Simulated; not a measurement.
## Mo_Si (0) in a 126-atom cell of Si3N4 (P6_3/m)

How does the lattice of Si3N4 (P6_3/m) respond to Mo_Si at charge 0, and which states lie at the filling edge? The model is a cell of 126 host atoms with 1 Si taken out and 1 Mo put in.

Program: an electronic-structure code. Level of theory: plane-wave PAW DFT, PBEsol; relaxation and single points of a defect supercell. Results are calculated unless marked as measured.

## 1. Starting point

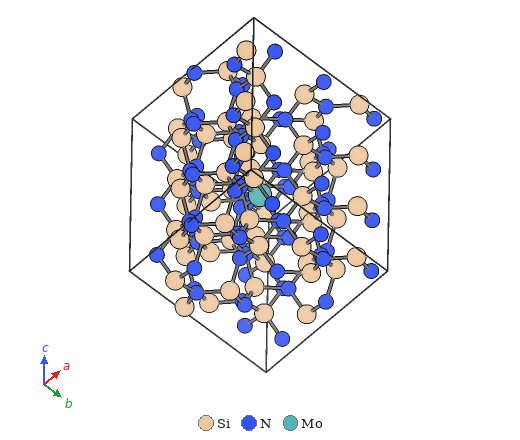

Start, viewed from a free direction; silicon light orange, nitrogen blue, molybdenum teal. Some periodic images of atoms are drawn too.

The cell holds 126 atoms: 53 Si, 72 N and 1 Mo. Cell: a = 13.206 Å, b = 13.206 Å, c = 8.731 Å, α = 90.0°, β = 90.0°, γ = 120.0°. It derives from Si3N4 (space group P6_3/m). Nearest the centre at fractional (0.353, 0.473, 0.583): Mo44 at 0.00 Å, N62 at 1.73 Å, N113 at 1.74 Å, N71 at 1.74 Å, N67 at 1.74 Å, Si86 at 2.91 Å, Si2 at 2.91 Å, Si56 at 3.00 Å.

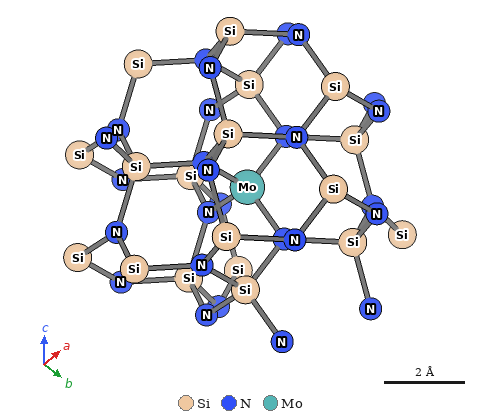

The atoms within 5 Å of the centre.

Screening for the image-charge correction: ε∞ = (4.29, 4.29, 4.37), ε0 = (8.29, 8.29, 8.25), from a response run on this crystal (DFPT, PBEsol) at that run's own cell.

The cell's shortest repeat is 8.7 Å.

## 2. Geometry, PBEsol

Each atom starts 0.05 Å or so off its site in a random direction: a symmetric start keeps its symmetry, and would miss off-centre moves and Jahn–Teller distortions. Forces are taken at one point at (¼, ¼, ¼).

q0.relax/input.yaml

```yaml
crystal:
  lattice:
    - [11.43668588, 6.60297367, 0.0]
    - [-11.43668588, 6.60297367, 0.0]
    - [0.0, 0.0, 8.73076733]
  atoms:
    - { symbol: Si, position: [0.01950046, 0.80655545, 0.25] }
    - { symbol: Si, position: [0.3528338, 0.47322211, 0.25] }
    - { symbol: Si, position: [0.68616713, 0.13988878, 0.25] }
    - { symbol: Si, position: [0.21294502, 0.01950046, 0.08333333] }
    - { symbol: Si, position: [0.54627835, 0.68616713, 0.08333333] }
    - { symbol: Si, position: [0.87961168, 0.3528338, 0.08333333] }
    - { symbol: Si, position: [0.13988878, 0.45372165, 0.08333333] }
    - { symbol: Si, position: [0.47322211, 0.12038832, 0.08333333] }
    - { symbol: Si, position: [0.80655545, 0.78705498, 0.08333333] }
    - { symbol: Si, position: [0.19344455, 0.21294502, 0.25] }
    - { symbol: Si, position: [0.52677789, 0.87961168, 0.25] }
    - { symbol: Si, position: [0.86011122, 0.54627835, 0.25] }
    - { symbol: Si, position: [0.12038832, 0.6471662, 0.25] }
    - { symbol: Si, position: [0.45372165, 0.31383287, 0.25] }
    - { symbol: Si, position: [0.78705498, 0.98049954, 0.25] }
    - { symbol: Si, position: [0.31383287, 0.86011122, 0.08333333] }
    - { symbol: Si, position: [0.6471662, 0.52677789, 0.08333333] }
    - { symbol: Si, position: [0.98049954, 0.19344455, 0.08333333] }
    - { symbol: "N", position: [0.0, 0.66666667, 0.25] }
    - { symbol: "N", position: [0.33333333, 0.33333333, 0.25] }
    - { symbol: "N", position: [0.66666667, 0.0, 0.25] }
    - { symbol: "N", position: [0.0, 0.33333333, 0.08333333] }
    - { symbol: "N", position: [0.33333333, 0.0, 0.08333333] }
    - { symbol: "N", position: [0.66666667, 0.66666667, 0.08333333] }
    - { symbol: "N", position: [0.21345843, 0.45653274, 0.25] }
    - { symbol: "N", position: [0.54679176, 0.12319941, 0.25] }
    - { symbol: "N", position: [0.8801251, 0.78986608, 0.25] }
    - { symbol: "N", position: [0.09025902, 0.8801251, 0.08333333] }
    - { symbol: "N", position: [0.42359235, 0.54679176, 0.08333333] }
    - { symbol: "N", position: [0.75692569, 0.21345843, 0.08333333] }
    - { symbol: "N", position: [0.12319941, 0.57640765, 0.08333333] }
    - { symbol: "N", position: [0.45653274, 0.24307431, 0.08333333] }
    - { symbol: "N", position: [0.78986608, 0.90974098, 0.08333333] }
    - { symbol: "N", position: [0.21013392, 0.09025902, 0.25] }
    - { symbol: "N", position: [0.54346726, 0.75692569, 0.25] }
    - { symbol: "N", position: [0.87680059, 0.42359235, 0.25] }
    - { symbol: "N", position: [0.1198749, 0.21013392, 0.08333333] }
    - { symbol: "N", position: [0.45320824, 0.87680059, 0.08333333] }
    - { symbol: "N", position: [0.78654157, 0.54346726, 0.08333333] }
    - { symbol: "N", position: [0.24307431, 0.78654157, 0.25] }
    - { symbol: "N", position: [0.57640765, 0.45320824, 0.25] }
    - { symbol: "N", position: [0.90974098, 0.1198749, 0.25] }
    - { symbol: Si, position: [0.01950046, 0.80655545, 0.58333333] }
    - { symbol: Mo, position: [0.3528338, 0.47322211, 0.58333333] }
    - { symbol: Si, position: [0.68616713, 0.13988878, 0.58333333] }
    - { symbol: Si, position: [0.21294502, 0.01950046, 0.41666667] }
    - { symbol: Si, position: [0.54627835, 0.68616713, 0.41666667] }
    - { symbol: Si, position: [0.87961168, 0.3528338, 0.41666667] }
    - { symbol: Si, position: [0.13988878, 0.45372165, 0.41666667] }
    - { symbol: Si, position: [0.47322211, 0.12038832, 0.41666667] }
    - { symbol: Si, position: [0.80655545, 0.78705498, 0.41666667] }
    - { symbol: Si, position: [0.19344455, 0.21294502, 0.58333333] }
    - { symbol: Si, position: [0.52677789, 0.87961168, 0.58333333] }
    - { symbol: Si, position: [0.86011122, 0.54627835, 0.58333333] }
    - { symbol: Si, position: [0.12038832, 0.6471662, 0.58333333] }
    - { symbol: Si, position: [0.45372165, 0.31383287, 0.58333333] }
    - { symbol: Si, position: [0.78705498, 0.98049954, 0.58333333] }
    - { symbol: Si, position: [0.31383287, 0.86011122, 0.41666667] }
    - { symbol: Si, position: [0.6471662, 0.52677789, 0.41666667] }
    - { symbol: Si, position: [0.98049954, 0.19344455, 0.41666667] }
    - { symbol: "N", position: [0.0, 0.66666667, 0.58333333] }
    - { symbol: "N", position: [0.33333333, 0.33333333, 0.58333333] }
    - { symbol: "N", position: [0.66666667, 0.0, 0.58333333] }
    - { symbol: "N", position: [0.0, 0.33333333, 0.41666667] }
    - { symbol: "N", position: [0.33333333, 0.0, 0.41666667] }
    - { symbol: "N", position: [0.66666667, 0.66666667, 0.41666667] }
    - { symbol: "N", position: [0.21345843, 0.45653274, 0.58333333] }
    - { symbol: "N", position: [0.54679176, 0.12319941, 0.58333333] }
    - { symbol: "N", position: [0.8801251, 0.78986608, 0.58333333] }
    - { symbol: "N", position: [0.09025902, 0.8801251, 0.41666667] }
    - { symbol: "N", position: [0.42359235, 0.54679176, 0.41666667] }
    - { symbol: "N", position: [0.75692569, 0.21345843, 0.41666667] }
    - { symbol: "N", position: [0.12319941, 0.57640765, 0.41666667] }
    - { symbol: "N", position: [0.45653274, 0.24307431, 0.41666667] }
    - { symbol: "N", position: [0.78986608, 0.90974098, 0.41666667] }
    - { symbol: "N", position: [0.21013392, 0.09025902, 0.58333333] }
    - { symbol: "N", position: [0.54346726, 0.75692569, 0.58333333] }
    - { symbol: "N", position: [0.87680059, 0.42359235, 0.58333333] }
    - { symbol: "N", position: [0.1198749, 0.21013392, 0.41666667] }
    - { symbol: "N", position: [0.45320824, 0.87680059, 0.41666667] }
    - { symbol: "N", position: [0.78654157, 0.54346726, 0.41666667] }
    - { symbol: "N", position: [0.24307431, 0.78654157, 0.58333333] }
    - { symbol: "N", position: [0.57640765, 0.45320824, 0.58333333] }
    - { symbol: "N", position: [0.90974098, 0.1198749, 0.58333333] }
    - { symbol: Si, position: [0.01950046, 0.80655545, 0.91666667] }
    - { symbol: Si, position: [0.3528338, 0.47322211, 0.91666667] }
    - { symbol: Si, position: [0.68616713, 0.13988878, 0.91666667] }
    - { symbol: Si, position: [0.21294502, 0.01950046, 0.75] }
    - { symbol: Si, position: [0.54627835, 0.68616713, 0.75] }
    - { symbol: Si, position: [0.87961168, 0.3528338, 0.75] }
    - { symbol: Si, position: [0.13988878, 0.45372165, 0.75] }
    - { symbol: Si, position: [0.47322211, 0.12038832, 0.75] }
    - { symbol: Si, position: [0.80655545, 0.78705498, 0.75] }
    - { symbol: Si, position: [0.19344455, 0.21294502, 0.91666667] }
    - { symbol: Si, position: [0.52677789, 0.87961168, 0.91666667] }
    - { symbol: Si, position: [0.86011122, 0.54627835, 0.91666667] }
    - { symbol: Si, position: [0.12038832, 0.6471662, 0.91666667] }
    - { symbol: Si, position: [0.45372165, 0.31383287, 0.91666667] }
    - { symbol: Si, position: [0.78705498, 0.98049954, 0.91666667] }
    - { symbol: Si, position: [0.31383287, 0.86011122, 0.75] }
    - { symbol: Si, position: [0.6471662, 0.52677789, 0.75] }
    - { symbol: Si, position: [0.98049954, 0.19344455, 0.75] }
    - { symbol: "N", position: [0.0, 0.66666667, 0.91666667] }
    - { symbol: "N", position: [0.33333333, 0.33333333, 0.91666667] }
    - { symbol: "N", position: [0.66666667, 0.0, 0.91666667] }
    - { symbol: "N", position: [0.0, 0.33333333, 0.75] }
    - { symbol: "N", position: [0.33333333, 0.0, 0.75] }
    - { symbol: "N", position: [0.66666667, 0.66666667, 0.75] }
    - { symbol: "N", position: [0.21345843, 0.45653274, 0.91666667] }
    - { symbol: "N", position: [0.54679176, 0.12319941, 0.91666667] }
    - { symbol: "N", position: [0.8801251, 0.78986608, 0.91666667] }
    - { symbol: "N", position: [0.09025902, 0.8801251, 0.75] }
    - { symbol: "N", position: [0.42359235, 0.54679176, 0.75] }
    - { symbol: "N", position: [0.75692569, 0.21345843, 0.75] }
    - { symbol: "N", position: [0.12319941, 0.57640765, 0.75] }
    - { symbol: "N", position: [0.45653274, 0.24307431, 0.75] }
    - { symbol: "N", position: [0.78986608, 0.90974098, 0.75] }
    - { symbol: "N", position: [0.21013392, 0.09025902, 0.91666667] }
    - { symbol: "N", position: [0.54346726, 0.75692569, 0.91666667] }
    - { symbol: "N", position: [0.87680059, 0.42359235, 0.91666667] }
    - { symbol: "N", position: [0.1198749, 0.21013392, 0.75] }
    - { symbol: "N", position: [0.45320824, 0.87680059, 0.75] }
    - { symbol: "N", position: [0.78654157, 0.54346726, 0.75] }
    - { symbol: "N", position: [0.24307431, 0.78654157, 0.91666667] }
    - { symbol: "N", position: [0.57640765, 0.45320824, 0.91666667] }
    - { symbol: "N", position: [0.90974098, 0.1198749, 0.91666667] }
  host:
    repeats: [1, 1, 3]
    atoms:
      - { symbol: Si, position: [0.01950046, 0.80655545, 0.75] }
      - { symbol: Si, position: [0.3528338, 0.47322211, 0.75] }
      # ... 40 more atoms of the perfect host
basis:
  ecutwfc: 420
  xc_grid: 2
hamiltonian:
  xc: pbesol
  pseudopotentials: { kind: paw, paw: { folder: soft_1 }, xc_functional: pbe }
kpoints:
  mp_grid: { grid: [1, 1, 1], shift: [0.25, 0.25, 0.25] }
scf:
  occupations: { method: fixed }
  max_iter: 80
output:
  forces: true
  charged_corrections:
    epsilon: [4.29, 4.29, 4.37]
    static_epsilon: [8.29, 8.29, 8.25]
    defect_position: [0.352834, 0.473222, 0.583333]
relax:
  f_tol: 0.02
  max_steps: 80
  random_displacement: { amplitude: 0.05, seed: 1933 }
checkpoint:
  write: "../q0.relax.run"
  compress: false
  write_wavefunctions: true
  write_every: 100000
```

The run is started by

```bash
> dft run input.yaml --threads 4 --pin off --max-ram 15073MiB --backend cpu --events-out ev --progress --plain --runs-dir out
```

Numbers of over 12 decimals in the logs are rounded to 6 here.

The log of the run:

```text
[... repeated set-up lines and file paths are left out, and long positions are rounded to six places ...]
Engine: dft, x86_64-unknown-linux-gnu
Pseudopotentials: kind: paw
Pseudopotential: Si, paw, valence charge 4, recommended cutoff 420 eV (normal), soft_1/Si.paw
Pseudopotential: N, paw, valence charge 5, recommended cutoff 420 eV (normal), soft_1/N.paw
Pseudopotential: Mo, paw, valence charge 14, recommended cutoff 420 eV (normal), soft_1/Mo.paw
Functional definition: PBEsol
  exchange = pbesol_x
  correlation = pbesol_c
Crystal: 126 atoms, lattice volume = 1318.628 Å³
Basis set: ecut = 420 eV, 25805 PW (Γ), exchange–correlation on 180×180×120 points (8 copies of the dense FFT grid, shifted against one another)
Bands: 419, of which v1, the nominal top of the filled ones, is band 293 counted from 1 (292 counted from 0)
Symmetry: 1 space group operations
k-points: 1
Non-local potential: Si, projectors of the file, l = 0: 2, l = 1: 2, l = 2: 1
Non-local potential: N, projectors of the file, l = 0: 2, l = 1: 2, l = 2: 1
Non-local potential: Mo, projectors of the file, l = 0: 3, l = 1: 2, l = 2: 2, l = 3: 1
PAW form: soft (Blöchl's): semilocal exchange-correlation on the pseudo side does not see the compensation charge
PAW frozen core: Si, regenerated for the run's functional, and the local potential with it (the file was generated under x = pbe(κ = 0.804, μ = 0.219515), c = pbe(β = 0.066725))
PAW frozen core: N, regenerated for the run's functional, and the local potential with it (the file was generated under x = pbe(κ = 0.804, μ = 0.219515), c = pbe(β = 0.066725))
PAW frozen core: Mo, regenerated for the run's functional, and the local potential with it (the file was generated under x = pbe(κ = 0.804, μ = 0.219515), c = pbe(β = 0.066725))
PAW one-centre angular grid: Si, 110 points (default); XC on 64 Gauss nodes
PAW one-centre angular grid: N, 110 points (default); XC on 64 Gauss nodes
PAW one-centre angular grid: Mo, 590 points (default); XC on 64 Gauss nodes
Initial density: superposition of atomic densities (chi_scale 0.1, normalization cell, long waves kept (reshape's long-wave potential 0.07 eV rms))
Initial wavefunctions: pseudopotential atomic-orbital guess
Functional: x = pbesol(κ = 0.804, μ = 0.123457), c = pbesol(β = 0.046)
SCF iter   1: F=—  HF=-65323.665187 eV  |F-HF|=—  |Δ(HF+E_count)|=         —  Δρ=1.49e-1  dr2=3.06e2  ethr=3.10e-3  ⟨swp⟩=6.0  Hψ=1657  notcnv=0  defer=123
preconditioner: auto → Resta (q_TF=auto, 2.383 Å⁻¹)  ε∞=3.6  [insulator: Δε(μ)=0.581 eV  Ē_g=15.268 eV  n_scr=282 (ndim 8)  ℏωp=24.6 eV  f_vac=0.010  ε∞_Penn≈3.6]
SCF iter   2: F=—  HF=-65230.701013 eV  |F-HF|=—  |Δ(HF+E_count)|=    9.30e1  Δρ=4.88e-2  dr2=1.83e1  ethr=3.10e-3  ⟨swp⟩=4.0  Hψ=946  notcnv=0  defer=123
SCF iter   3: F=—  HF=-65227.274292 eV  |F-HF|=—  |Δ(HF+E_count)|=    3.43e0  Δρ=2.38e-2  dr2=4.26e0  ethr=3.10e-3  ⟨swp⟩=3.0  Hψ=436  notcnv=0  defer=121
SCF iter   4: F=—  HF=-65226.915477 eV  |F-HF|=—  |Δ(HF+E_count)|=   3.59e-1  Δρ=8.42e-3  dr2=1.63e0  ethr=7.27e-4  ⟨swp⟩=4.0  Hψ=600  notcnv=0  defer=124
SCF iter   5: F=—  HF=-65226.625509 eV  |F-HF|=—  |Δ(HF+E_count)|=   2.90e-1  Δρ=1.81e-3  dr2=4.51e-2  ethr=2.78e-4  ⟨swp⟩=4.0  Hψ=728  notcnv=0  defer=124
SCF iter   6: F=—  HF=-65226.659588 eV  |F-HF|=—  |Δ(HF+E_count)|=   3.41e-2  Δρ=9.56e-4  dr2=1.51e-2  ethr=7.70e-6  ⟨swp⟩=3.0  Hψ=546  notcnv=0  defer=124
SCF iter   7: F=—  HF=-65226.660419 eV  |F-HF|=—  |Δ(HF+E_count)|=   8.32e-4  Δρ=2.94e-4  dr2=1.43e-3  ethr=2.57e-6  ⟨swp⟩=3.0  Hψ=560  notcnv=0  defer=124
SCF iter   8: F=—  HF=-65226.661138 eV  |F-HF|=—  |Δ(HF+E_count)|=   7.19e-4  Δρ=1.10e-4  dr2=2.39e-4  ethr=2.44e-7  ⟨swp⟩=2.0  Hψ=637  notcnv=0  defer=124
SCF iter   9: F=—  HF=-65226.661536 eV  |F-HF|=—  |Δ(HF+E_count)|=   3.98e-4  Δρ=7.77e-5  dr2=8.51e-5  ethr=4.09e-8  ⟨swp⟩=3.0  Hψ=589  notcnv=0  defer=124
SCF iter  10: F=-65226.661547 eV  HF=-65226.661545 eV  |F-HF|=2.00e-6  |Δ(HF+E_count)|=   8.73e-6  Δρ=2.50e-5  dr2=7.28e-6  ethr=1.71e-9  ⟨swp⟩=4.0  Hψ=1551  notcnv=0
SCF 1 converged in 10 iterations: F = -65226.661547 eV  dr2 = 7.28e-6
  greatest PAW one-centre occupation: 0.999 electrons in one spin orbital (limit 2), on the Mo atom at site 43 (counted from 0), in its partial waves of l = 0
relax step   1: F+E_penalty+E_count = -65226.66154689 eV  Δ(F+E_penalty+E_count) = +0.000e0 eV  max|allowed force component| = 1.050e1 eV/Å  Δτ_max = 0.0000 Å  (10 SCF iters, dr2 threshold 1.00e-5 eV, accepted)
[...]
relax step   2: F+E_penalty+E_count = -65232.81673268 eV  Δ(F+E_penalty+E_count) = -6.155e0 eV  max|allowed force component| = 3.467e0 eV/Å  Δτ_max = 0.1515 Å  (9 SCF iters, dr2 threshold 1.00e-4 eV, accepted)
relax step   3: F+E_penalty+E_count = -65235.05848668 eV  Δ(F+E_penalty+E_count) = -2.242e0 eV  max|allowed force component| = 7.493e-1 eV/Å  Δτ_max = 0.1593 Å  (14 SCF iters, dr2 threshold 1.00e-4 eV, accepted)
relax step   4: F+E_penalty+E_count = -65235.17609397 eV  Δ(F+E_penalty+E_count) = -1.176e-1 eV  max|allowed force component| = 5.822e-1 eV/Å  Δτ_max = 0.0695 Å  (12 SCF iters, dr2 threshold 3.51e-5 eV, accepted)
relax step   5: F+E_penalty+E_count = -65235.26517408 eV  Δ(F+E_penalty+E_count) = -8.908e-2 eV  max|allowed force component| = 8.653e-1 eV/Å  Δτ_max = 0.1283 Å  (11 SCF iters, dr2 threshold 2.12e-5 eV, accepted)
relax step   6: F+E_penalty+E_count = -65235.28219219 eV  Δ(F+E_penalty+E_count) = -1.702e-2 eV  max|allowed force component| = 1.061e0 eV/Å  Δτ_max = 0.1918 Å  (6 SCF iters, dr2 threshold 1.00e-4 eV, accepted)
relax step   7: F+E_penalty+E_count = -65235.35205452 eV  Δ(F+E_penalty+E_count) = -6.986e-2 eV  max|allowed force component| = 5.608e-1 eV/Å  Δτ_max = 0.1095 Å  (7 SCF iters, dr2 threshold 1.00e-4 eV, accepted)
relax step   8: F+E_penalty+E_count = -65235.36487974 eV  Δ(F+E_penalty+E_count) = -1.283e-2 eV  max|allowed force component| = 3.617e-1 eV/Å  Δτ_max = 0.0597 Å  (5 SCF iters, dr2 threshold 8.78e-5 eV, accepted)
relax step   9: F+E_penalty+E_count = -65235.36734346 eV  Δ(F+E_penalty+E_count) = -2.464e-3 eV  max|allowed force component| = 1.355e-1 eV/Å  Δτ_max = 0.0487 Å  (5 SCF iters, dr2 threshold 3.65e-5 eV, accepted)
relax step  10: F+E_penalty+E_count = -65235.37314350 eV  Δ(F+E_penalty+E_count) = -5.800e-3 eV  max|allowed force component| = 3.181e-2 eV/Å  Δτ_max = 0.0236 Å  (6 SCF iters, dr2 threshold 2.58e-6 eV, accepted)
[...]
relax step  11: F+E_penalty+E_count = -65235.37348620 eV  Δ(F+E_penalty+E_count) = -3.427e-4 eV  max|allowed force component| = 1.449e-2 eV/Å  Δτ_max = 0.0061 Å  (6 SCF iters, accepted)
NSCF: frozen V_eff on 1 k-points
the band table was solved once a step of the walk had ended and its energy, with any forces and stress, was formed, with the checks that follow a solve (2173 applications of the Hamiltonian). They found nothing against the state; [...]
SCF converged after 6 iterations
Free energy (F): -65235.373486 eV
Harris-Foulkes:  -65235.373486 eV  (|F-HF|=3.73e-9)
Internal energy: -65235.373486 eV  (E = F + TS)
E sigma→0 (E₀):  -65235.373486 eV
Fermi energy:    10.324808 eV
--- Per-component energies (eV) ---
  E_band       = 326.824698
  E_kinetic    = 12340.557460
  E_local      = -20001.652088  (includes V_loc(G=0)·N_el)
  E_nonlocal   = 3805.424557
  E_hartree    = 7123.122645
  E_xc         = -7494.910836
  E_vxc        = -8304.973375  (∫ρ·V_xc dr)
  E_paw        = -38452.933167  (= ΣΔE_a)
  E_vpaw       = -1758.843096  (= ΣTr[D̂ρ^β])
  E_aug_tail   = 0.064714  (compensation charges beyond the density's cutoff)
  E_ewald      = -22558.951904
  E_core_change = 3.905132  (= ΣΔE_core)
  E_smearing   = -0.000000  (= −TS)
  E_closure    = -0.000000  (closes the sum)
  Σ components = -65235.373486   (vs F -65235.373486, Δ=0.00e0)
--- Forces (eV/Å), atoms counted from 1 ---
  atom   1  Si    -0.00035314    -0.00134891    -0.00081150
  atom   2  Si    -0.00063263     0.00359472     0.00149650
  [... 41 atoms left out ...]
  atom  44  Mo     0.00432285    -0.00552872    -0.00217591
  [... 7 atoms left out ...]
  atom  52  Si     0.00042469    -0.00099009    -0.00037459
  [... 3 atoms left out ...]
  atom  56  Si     0.00077236    -0.00429840    -0.00112324
  [... 5 atoms left out ...]
  atom  62  N     -0.00526946    -0.00185621    -0.00062298
  [... 4 atoms left out ...]
  atom  67  N      0.00445381    -0.00269233    -0.00598189
  [... 3 atoms left out ...]
  atom  71  N      0.00261337    -0.00844978    -0.00657127
  [... 14 atoms left out ...]
  atom  86  Si    -0.00300611     0.00435086    -0.00442128
  [... 2 atoms left out ...]
  atom  89  Si    -0.01449058     0.01363413    -0.00041175
  [... 23 atoms left out ...]
  atom 113  N      0.00654175    -0.01144343     0.01412483
  [... 13 atoms left out ...]
  max |Σ_I F_I| component: 1.28e-4 eV/Å
--- Band table (eV) ---
  k-point 0: bands = ["-51.7427", "-26.6229", "-25.9809", "-25.5110", [... 411 left out ...] "17.2429", "17.2678", "17.3007", "17.3165"]
--- Relaxed structure (11 steps of the walk, 11 accepted, 0 SCFs on fresh bases) ---
  F+E_penalty+E_count = -65235.37348620 eV   max|allowed force component| = 1.449e-2 eV/Å
  atoms:
    - { symbol: Si, position: [0.019323, 0.805624, 0.248838] }
    - { symbol: Si, position: [0.348944, 0.470232, 0.241300] }
    [... 41 atoms left out ...]
    - { symbol: Mo, position: [0.380818, 0.484193, 0.582665] }
    [... 7 atoms left out ...]
    - { symbol: Si, position: [0.189397, 0.207504, 0.582754] }
    [... 3 atoms left out ...]
    - { symbol: Si, position: [0.455011, 0.309162, 0.582718] }
    [... 5 atoms left out ...]
    - { symbol: N, position: [0.331921, 0.319734, 0.582781] }
    [... 4 atoms left out ...]
    - { symbol: N, position: [0.214795, 0.459993, 0.582783] }
    [... 3 atoms left out ...]
    - { symbol: N, position: [0.432721, 0.552829, 0.389808] }
    [... 14 atoms left out ...]
    - { symbol: Si, position: [0.348919, 0.470225, 0.924131] }
    [... 2 atoms left out ...]
    - { symbol: Si, position: [0.551530, 0.690750, 0.750936] }
    [... 23 atoms left out ...]
    - { symbol: N, position: [0.432632, 0.552813, 0.775572] }
    [... 13 atoms left out ...]
```

It took 7.4 min on 4 threads of Intel Xeon Platinum 8259CL at 2.50GHz (Skylake/Cascade Lake), shared host; peak memory 3.2 GiB.

(Continued in part 2 of 2.)

[Logs are printed without paths, hosts, clocks, repeated set-up lines and the standing remarks that a program may print on its own settings, such as how far it seeks lower states.]

[Hosts, paths, dates, database ids (printed as entryN), source tags and the programs' standing remarks are cut or masked in the printed files.]

[A defect's name tells the site on which it was built; relaxed atoms can leave that site.]

[For some hosts the program warned that the k-mesh of the response run may be too coarse for force constants and the static dielectric constant; such warnings are not shown here.]
